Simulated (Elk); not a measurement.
# Optical spectrum of NaScSe2, level by level

Settings are changed, step by step, from a base run on NaScSe2.

Program: Elk 11.2.3 (patched build). Level of theory: DFT, PBE, all-electron APW+lo, Dirac cores, scalar-relativistic bands, independent-particle optical response without local fields. Results are calculated unless marked as measured.

### Step 1. Set-up

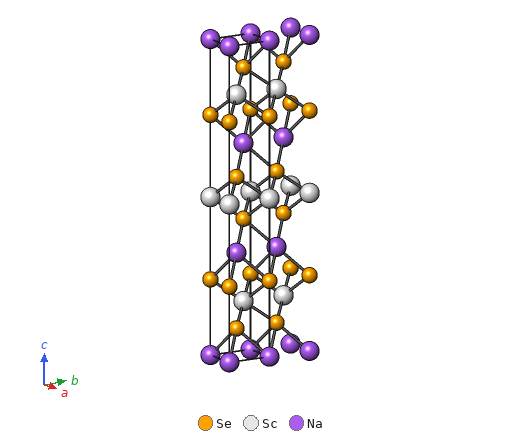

Start, viewed slightly off an axis; selenium orange, scandium white, sodium purple. 1×2×1 cells are drawn. This picture shows the conventional cell, with its axes. Bonds to atoms that aren't drawn are left out. Some periodic images of atoms are drawn too.

### Step 2. Ground state

First the ground state: is it a metal or has it a gap?

This step: DFT, PBE, all-electron APW+lo, Dirac cores, scalar-relativistic bands, ground state (Elk 11.2.3 (patched build)).

Input file elk.in:

```
tasks
  0
  120

xctype
  20

nempty
  14

lorbcnd
  .true.

rgkmax
  7.0

swidth
  0.0018375

maxscl
  100

epsengy
  1e-05

sppath
  './'

avec
  3.703012762103 2.137935415013 13.044155828671
  -3.703012762103 2.137935415013 13.044155828671
  0.000000000000 -4.275870830025 13.044155828671

atoms
  3
  'Se.in'
  2
  0.760420000000 0.760420000000 0.760420000000   0.000 0.000 0.000
  0.239580000000 0.239580000000 0.239580000000   0.000 0.000 0.000
  'Sc.in'
  1
  0.500000000000 0.500000000000 0.500000000000   0.000 0.000 0.000
  'Na.in'
  1
  0.000000000000 0.000000000000 0.000000000000   0.000 0.000 0.000

ngridk
  6 6 6
```

Started as:

```console
$ OMP_NUM_THREADS=2 elk
```

Numbers of over 12 decimals in the logs are rounded to 6 here.

What it wrote:

```text
┌─────────────────────────┐
│ Elk code version 11.2.3 │
└─────────────────────────┘

All units are atomic (Hartree, Bohr, etc.)

┌─────────────────────────────────────────────────┐
│ Ground-state run starting from atomic densities │
└─────────────────────────────────────────────────┘

Lattice vectors :
   3.703012762       2.137935415       13.04415583
  -3.703012762       2.137935415       13.04415583
   0.000000000      -4.275870830       13.04415583

Reciprocal lattice vectors :
  0.8483882869      0.4898172058      0.1605619505
[...]
valence                     :    52.00000000
 interstitial                :    5.711179129
 muffin-tins (core leakage)
  species : 1 (Se)
[...]
species : 2 (Sc)
   atom 1                    :    19.04112599     ( -0.2163653967E-06)
  species : 3 (Na)
   atom 1                    :    10.04110212     ( -0.9715865845E-07)
 total in muffin-tins        :    94.28882087
 total calculated charge     :    99.99901835
 total charge                :    100.0000000
 error                       :   0.9816503655E-03

┌──────────────────────────────┐
│ Self-consistent loop stopped │
└──────────────────────────────┘

Wrote STATE.OUT
[key lines of the parts left out:]
total energy                :     -5787.3647825434
```

Elapsed: 46 s, on 2 threads of AMD EPYC 9R45, shared host; peak memory 0.15 GiB.

Numbers from this step:

| Quantity | Value |
| --- | --- |
| total energy | -5787 Ha |
| Fermi energy | 4.406 eV |
| DOS at the Fermi level | 6.20e-6 states/eV/cell |
| gap on the k-mesh | 1.266 eV |
| direct gap on the mesh | 1.934 eV |

There is a gap, 1.27 eV on this mesh (points off the mesh can give less), so no carriers' term is needed.

### Step 3. Independent particles

With the density converged, the vertical transitions are summed over the zone.

This step: DFT, PBE, all-electron APW+lo, Dirac cores, scalar-relativistic bands, independent-particle optical response without local fields (Elk 11.2.3 (patched build)).

Changes to elk.in since step 2:

```diff
@@ -1,4 +1,7 @@
 tasks
-  0
-  120
+  121
+
+optcomp
+  1 1
+  3 3
 
@@ -17,9 +20,7 @@
 swidth
-  0.0018375
+  0.0110248
 
-maxscl
-  100
-
-epsengy
-  1e-05
+wplot
+  400 100 0
+  0.0 0.55124
```

Started as:

```console
$ OMP_NUM_THREADS=2 elk
```

What it wrote:

```text
┌─────────────────────────────────┐
│ Elk code version 11.2.3 started │
└─────────────────────────────────┘

Info(readinput): the functional depends on the density's gradient
 muffin-tin radial points multiplied by    2.00000
 (not where nrmtscf is given)

┌────────────────────┐
│ Current task : 121 │
└────────────────────┘

Info(findsymcrys): atomic basis shift (lattice) :
  0.5000000000      0.5000000000      0.5000000000
See GEOMETRY.OUT for new atomic positions

Info(dielectric):
 dielectric tensor written to EPSILON_ij.OUT
 optical conductivity written to SIGMA_ij.OUT
 for components
  i = 1, j = 1
  i = 3, j = 3

┌──────────────────┐
│ Elk code stopped │
└──────────────────┘
```

Wall time 6.1 s (2 threads); peak memory 0.06 GiB.

This step gave:

| Quantity | Value |
| --- | --- |
| electronic dielectric constant ε∞, mean over x, y and z (by symmetry where fewer were run) | 8.387 |

The Im ε has structure finer than the step of the table below, so its rows give means over 1 eV, whole bins alone (the curve runs from 0 to 15.0 eV). Peaks (eV: height): E ∥ x 2.5: 10.5, 4.0: 8.27; E ∥ z 4.4: 8.04, 6.9: 6.91.

Sum at mesh points, not converged in k; values under the direct gap are tails of Lorentzian lines. Im ε against photon energy; means over each step:

| photon energy (eV) | E ∥ x | E ∥ z |
| --- | --- | --- |
| 1 | 0.732 | 0.232 |
| 2 | 5.85 | 1.25 |
| 3 | 6.93 | 4.23 |
| 4 | 7.81 | 6.59 |
| 5 | 7.02 | 6.95 |
| 6 | 4.64 | 5.82 |
| 7 | 4.40 | 6.28 |
| 8 | 4.04 | 4.02 |
| 9 | 3.78 | 2.97 |
| 10 | 3.05 | 2.77 |
| 11 | 2.10 | 2.48 |
| 12 | 1.40 | 1.63 |
| 13 | 1.05 | 1.02 |
| 14 | 0.771 | 0.798 |

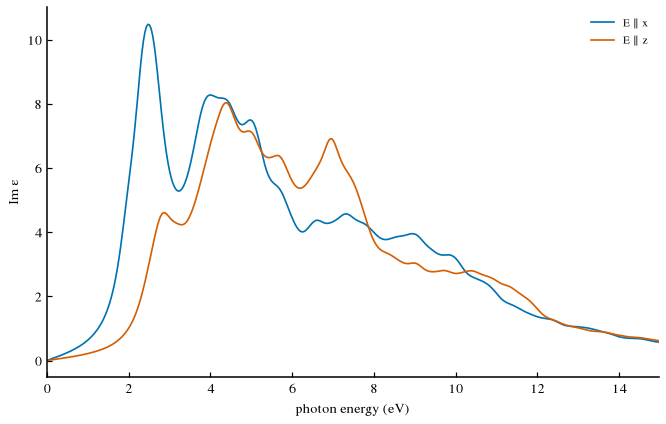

Im ε, plotted against photon energy.

### Step 4. RPA with local fields

Local fields let the induced charge screen the field inside the cell, which as a rule lowers ε, most along directions where the density is uneven.

This step: DFT, PBE, all-electron APW+lo, Dirac cores, scalar-relativistic bands, RPA, optical limit (Elk 11.2.3 (patched build)).

Changes to elk.in since step 3:

```diff
@@ -1,3 +1,9 @@
 tasks
-  121
+  320
+
+fxctype
+  1
+
+gmaxrf
+  1.5
```

Started as:

```console
$ OMP_NUM_THREADS=2 elk
```

What it wrote:

```text
┌─────────────────────────────────┐
│ Elk code version 11.2.3 started │
└─────────────────────────────────┘

Info(readinput): the functional depends on the density's gradient
 muffin-tin radial points multiplied by    2.00000
 (not where nrmtscf is given)

┌────────────────────┐
│ Current task : 320 │
└────────────────────┘

Info(findsymcrys): atomic basis shift (lattice) :
  0.5000000000      0.5000000000      0.5000000000
See GEOMETRY.OUT for new atomic positions

Info(tddftlr):
 Dielectric tensor written to EPSILON_TDDFT_ij.OUT
 Inverse written to EPSINV_TDDFT_ij.OUT
 Macroscopic part written to EPSM_TDDFT_ij.OUT
 for components
  i = 1, j = 1
  i = 3, j = 3

 Faraday angle parameters Δδ and Δβ written to FARADAY.OUT
 MOKE Kerr angle written to KERR_TDDFT.OUT
 Magnetic linear dichroism (MLD) spectrum written to MLD.OUT

 Note that the q-vector is zero and therefore the head of the
 tensor is a 3 × 3 matrix and the wings are 3 × ngrf matrices

┌──────────────────┐
│ Elk code stopped │
└──────────────────┘
```

Run time: 10 min. Hardware: 2 threads; peak memory 0.16 GiB.

Numbers from this step:

| Property | Result |
| --- | --- |
| electronic dielectric constant ε∞, mean over x, y and z (by symmetry where fewer were run) | 7.161 |

The runs together, line E ∥ x. The Im ε, E ∥ x by photon energy; read off at these points:

| photon energy (eV) | base run | RPA with local fields |
| --- | --- | --- |
| 0.0 | 0 | - |
| 1.0 | 0.636 | 0.556 |
| 2.0 | 5.54 | 4.74 |
| 2.5 | 10.5 | 9.41 |
| 3.0 | 5.91 | 5.44 |
| 4.0 | 8.27 | 7.33 |
| 5.0 | 7.48 | 6.91 |
| 6.0 | 4.44 | 4.24 |
| 7.0 | 4.33 | 3.76 |
| 8.0 | 3.99 | 3.16 |
| 9.0 | 3.94 | 2.81 |
| 10.0 | 3.18 | 2.54 |
| 11.0 | 2.09 | 2.07 |
| 12.0 | 1.36 | 1.42 |
| 13.0 | 1.05 | 1.15 |
| 14.0 | 0.742 | 0.906 |

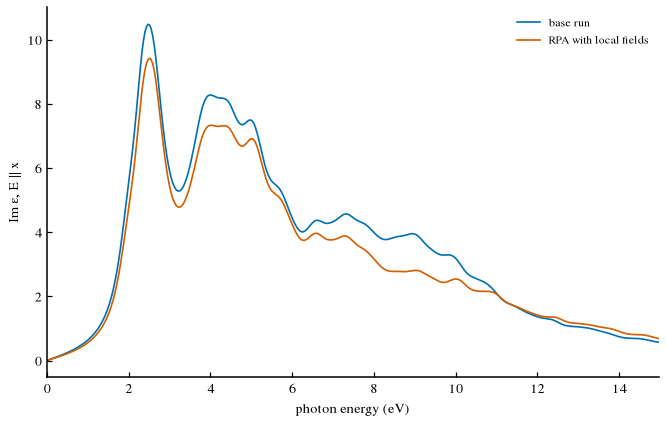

Im ε, E ∥ x, plotted against photon energy.

ε∞ goes from 8.39 to 7.16, at 13 times the base run's time with the bands' step included (this step alone took 10 min, against 6.1 s).

### Step 5. RPA-bootstrap kernel with scissors of 1.5 eV

The RPA-bootstrap kernel takes its long-range strength once from the RPA dielectric constant, with no iteration.

This step: DFT, PBE, all-electron APW+lo, Dirac cores, scalar-relativistic bands, linear-response TDDFT with the rbo kernel, optical limit (Elk 11.2.3 (patched build)).

Changes to elk.in since step 4:

```diff
@@ -4,3 +4,3 @@
 fxctype
-  1
+  212
 
@@ -32,2 +32,5 @@
 
+scissor
+  0.055124
+
 sppath
```

Started as:

```console
$ OMP_NUM_THREADS=2 elk
```

What it wrote:

```text
┌─────────────────────────────────┐
│ Elk code version 11.2.3 started │
└─────────────────────────────────┘

Info(readinput): the functional depends on the density's gradient
 muffin-tin radial points multiplied by    2.00000
 (not where nrmtscf is given)

┌────────────────────┐
│ Current task : 320 │
└────────────────────┘

Info(findsymcrys): atomic basis shift (lattice) :
  0.5000000000      0.5000000000      0.5000000000
See GEOMETRY.OUT for new atomic positions

Error(genvfxc): fxctype not defined : 212 0 0
```

Elapsed: 10 min, on 2 threads; peak memory 0.16 GiB.

The run ended with an error.

The program's message: “Error(genvfxc): fxctype not defined : 212 0 0”

### Step 6. Broadening, 0.5 eV

Only the lines' width or shape changes, not the transitions.

This step: DFT, PBE, all-electron APW+lo, Dirac cores, scalar-relativistic bands, independent-particle optical response without local fields (Elk 11.2.3 (patched build)).

Changes to elk.in since step 5:

```diff
@@ -1,9 +1,3 @@
 tasks
-  320
-
-fxctype
-  212
-
-gmaxrf
-  1.5
+  121
 
@@ -26,3 +20,3 @@
 swidth
-  0.0110248
+  0.0183747
 
@@ -31,5 +25,2 @@
   0.0 0.55124
-
-scissor
-  0.055124
```

Started as:

```console
$ OMP_NUM_THREADS=2 elk
```

What it wrote:

```text
┌─────────────────────────────────┐
│ Elk code version 11.2.3 started │
└─────────────────────────────────┘

Info(readinput): the functional depends on the density's gradient
 muffin-tin radial points multiplied by    2.00000
 (not where nrmtscf is given)

Info(elk): several copies of Elk may be running in this path
(this could be intentional, or result from a previous crash,
 or arise from an incorrect MPI compilation)

┌────────────────────┐
│ Current task : 121 │
└────────────────────┘

Info(findsymcrys): atomic basis shift (lattice) :
  0.5000000000      0.5000000000      0.5000000000
See GEOMETRY.OUT for new atomic positions

Info(dielectric):
 dielectric tensor written to EPSILON_ij.OUT
 optical conductivity written to SIGMA_ij.OUT
 for components
  i = 1, j = 1
  i = 3, j = 3

┌──────────────────┐
│ Elk code stopped │
└──────────────────┘
```

Run time: 5.7 s. Hardware: 2 threads; peak memory 0.06 GiB.

Read-outs, printed or worked out from the files:

| Item | Value |
| --- | --- |
| electronic dielectric constant ε∞, mean over x, y and z (by symmetry where fewer were run) | 8.291 |

The Im ε, E ∥ x has structure finer than the step of the table below, so its rows give means over 1 eV, whole bins alone (the curve runs from 0 to 15.0 eV). Peaks (eV: height): base run 2.5: 10.5, 4.0: 8.27; broadening, 0.5 eV 2.5: 7.90, 4.2: 7.44.

The runs together, line E ∥ x. The Im ε, E ∥ x by photon energy; means over each step:

| photon energy (eV) | base run | broadening, 0.5 eV |
| --- | --- | --- |
| 1 | 0.732 | 1.08 |
| 2 | 5.85 | 5.19 |
| 3 | 6.93 | 6.61 |
| 4 | 7.81 | 7.14 |
| 5 | 7.02 | 6.58 |
| 6 | 4.64 | 4.73 |
| 7 | 4.40 | 4.29 |
| 8 | 4.04 | 3.97 |
| 9 | 3.78 | 3.63 |
| 10 | 3.05 | 2.97 |
| 11 | 2.10 | 2.11 |
| 12 | 1.40 | 1.45 |
| 13 | 1.05 | 1.09 |
| 14 | 0.771 | 0.813 |

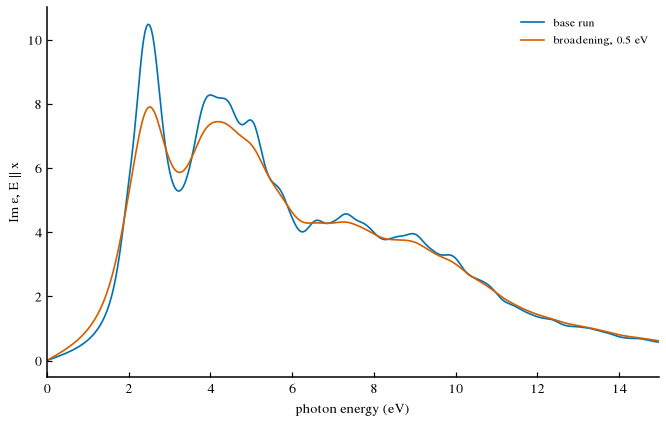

Im ε, E ∥ x, plotted against photon energy.

ε∞ goes from 8.39 to 8.29, at about the same cost with the bands' step included (this step alone took 5.7 s, against 6.1 s).

### Step 7. Long-range kernel, α = 0.5 with scissors of 1.5 eV

The long-range kernel −α/q² adds an attraction of electron and hole with one typed parameter; it suits continuum excitons, not bound series.

This step: DFT, PBE, all-electron APW+lo, Dirac cores, scalar-relativistic bands, linear-response TDDFT with the long-range kernel, α = 0.5, optical limit (Elk 11.2.3 (patched build)).

Changes to elk.in since step 6:

```diff
@@ -1,3 +1,9 @@
 tasks
-  121
+  320
+
+fxctype
+  200
+
+gmaxrf
+  1.5
 
@@ -6,2 +12,5 @@
   3 3
+
+fxclrc
+  0.5 0.0
 
@@ -20,3 +29,3 @@
 swidth
-  0.0183747
+  0.0110248
 
@@ -25,2 +34,5 @@
   0.0 0.55124
+
+scissor
+  0.055124
```

Started as:

```console
$ OMP_NUM_THREADS=2 elk
```

What it wrote:

```text
┌─────────────────────────────────┐
│ Elk code version 11.2.3 started │
└─────────────────────────────────┘

Info(readinput): the functional depends on the density's gradient
 muffin-tin radial points multiplied by    2.00000
 (not where nrmtscf is given)

┌────────────────────┐
│ Current task : 320 │
└────────────────────┘

Info(findsymcrys): atomic basis shift (lattice) :
  0.5000000000      0.5000000000      0.5000000000
See GEOMETRY.OUT for new atomic positions

Info(tddftlr):
 Dielectric tensor written to EPSILON_TDDFT_ij.OUT
 Inverse written to EPSINV_TDDFT_ij.OUT
 Macroscopic part written to EPSM_TDDFT_ij.OUT
 for components
  i = 1, j = 1
  i = 3, j = 3

 Faraday angle parameters Δδ and Δβ written to FARADAY.OUT
 MOKE Kerr angle written to KERR_TDDFT.OUT
 Magnetic linear dichroism (MLD) spectrum written to MLD.OUT

 Note that the q-vector is zero and therefore the head of the
 tensor is a 3 × 3 matrix and the wings are 3 × ngrf matrices

┌──────────────────┐
│ Elk code stopped │
└──────────────────┘
```

Wall time 6.9 min (2 threads); peak memory 0.15 GiB; 11 min of CPU time.

Read-outs, printed or worked out from the files:

| Quantity | Value |
| --- | --- |
| electronic dielectric constant ε∞, mean over x, y and z (by symmetry where fewer were run) | 6.714 |

The Im ε, E ∥ x has structure finer than the step of the table below, so its rows give means over 1 eV, whole bins alone (the curve runs from 0.0375 to 15.0 eV). Peaks (eV: height): RPA with local fields 2.5: 9.42, 4.0: 7.33; long-range kernel, α = 0.5 with scissors of 1.5 eV 3.8: 15.5, 5.3: 8.97.

The runs together, line E ∥ x. Table of Im ε, E ∥ x by photon energy; means over each step:

| photon energy (eV) | RPA with local fields | long-range kernel, α = 0.5 with scissors of 1.5 eV |
| --- | --- | --- |
| 1 | 0.637 | 0.219 |
| 2 | 5.08 | 0.717 |
| 3 | 6.35 | 4.64 |
| 4 | 6.96 | 11.7 |
| 5 | 6.50 | 7.57 |
| 6 | 4.38 | 7.37 |
| 7 | 3.84 | 4.95 |
| 8 | 3.17 | 3.59 |
| 9 | 2.74 | 3.33 |
| 10 | 2.42 | 2.60 |
| 11 | 1.99 | 2.37 |
| 12 | 1.45 | 2.04 |
| 13 | 1.16 | 1.52 |
| 14 | 0.913 | 1.18 |

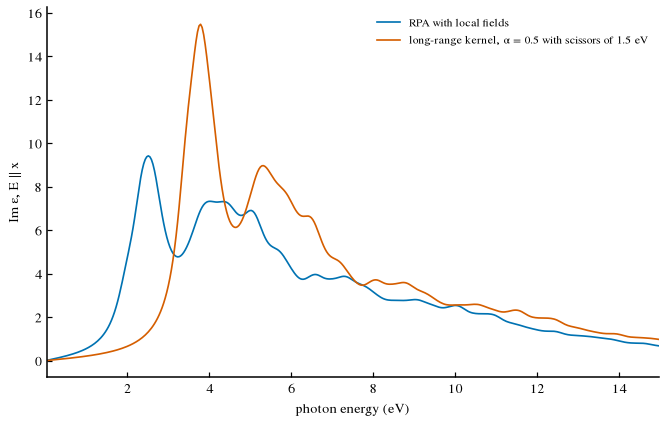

Im ε, E ∥ x, plotted against photon energy.

Against “RPA with local fields”: ε∞ goes from 7.16 to 6.71, in 70 % of that run's time with the bands' step included (this step alone took 6.9 min, against 10 min). Kernel and scissors change together here, so their effects are mixed.

### Step 8. The ladder

Missteps, static runs and runs along another axis are left out of this table.

Times include the step that made the bands; memory is that of the last step alone.

Times are for 2 threads of AMD EPYC 9R45, shared host. The series side by side:

| no. | run | electronic dielectric constant ε∞, mean over x, y and z (by symmetry where fewer were run) | time | memory (GiB) |
| --- | --- | --- | --- | --- |
| 1 | independent particles | 8.387 | 52 s | 0.06 |
| 2 | RPA with local fields | 7.161 | 11 min | 0.16 |
| 3 | broadening, 0.5 eV | 8.291 | 51 s | 0.06 |
| 4 | long-range kernel, α = 0.5 with scissors of 1.5 eV | 6.714 | 7.7 min | 0.15 |

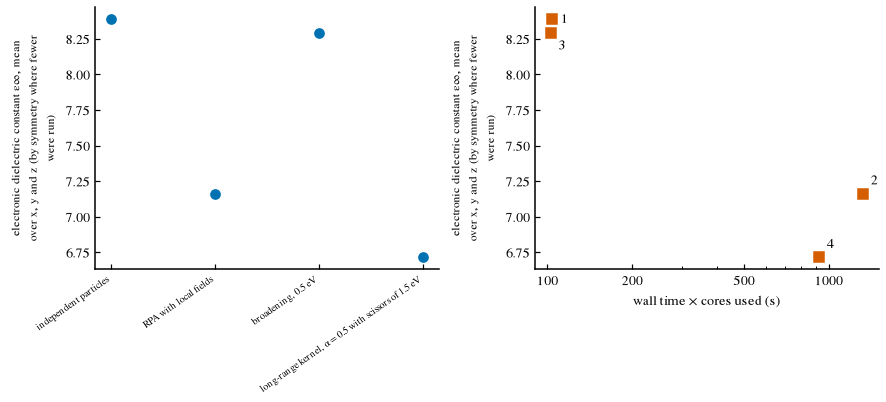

The series as plots; the last panel sets the first result against cost, with the runs numbered as in the table.

### Step 9. Results

```json
{"electronic dielectric constant ε∞, mean over x, y and z (by symmetry where fewer were run) (independent particles)": "8.39"}
```

What this shows: ε∞ moves most in “long-range kernel, α = 0.5 with scissors of 1.5 eV, local fields included” (-20 %), “RPA with local fields” (-15 %) and “broadening, 0.5 eV” (-1 %). On the mesh the gap is 1.27 eV and the least direct gap 1.93 eV, so on this mesh the band edges lie at different points. Across the runs of step 8 the electronic dielectric constant ε∞, mean over x, y and z (by symmetry where fewer were run) runs from 6.71 (long-range kernel, α = 0.5 with scissors of 1.5 eV) to 8.39 (independent particles), while the wall time spans a factor of 13. In the base spectrum excitons and phonon-assisted transitions are missing, and so are local fields; PBE gaps are as a rule too small, which pulls the onset down and ε∞ up. Long-range and bootstrap kernels model the attraction of electron and hole only roughly. In the base run the sum runs over mesh points 0.31 Å⁻¹ apart with no interpolation, so peaks are partly noise of the mesh, and static values can be far off. Besides steps told in other documents, this task had 1 step that the program refused or didn't finish; those not told in a step above aren't shown.

[Machine, clock and banner lines and Python warnings are left out of the logs.]

[Logs are printed without paths, hosts, clocks, repeated set-up lines and the standing remarks that a program may print on its own settings, such as how far it seeks lower states.]

[Hosts, paths, dates, database ids (printed as entryN), source tags and the programs' standing remarks are cut or masked in the printed files.]
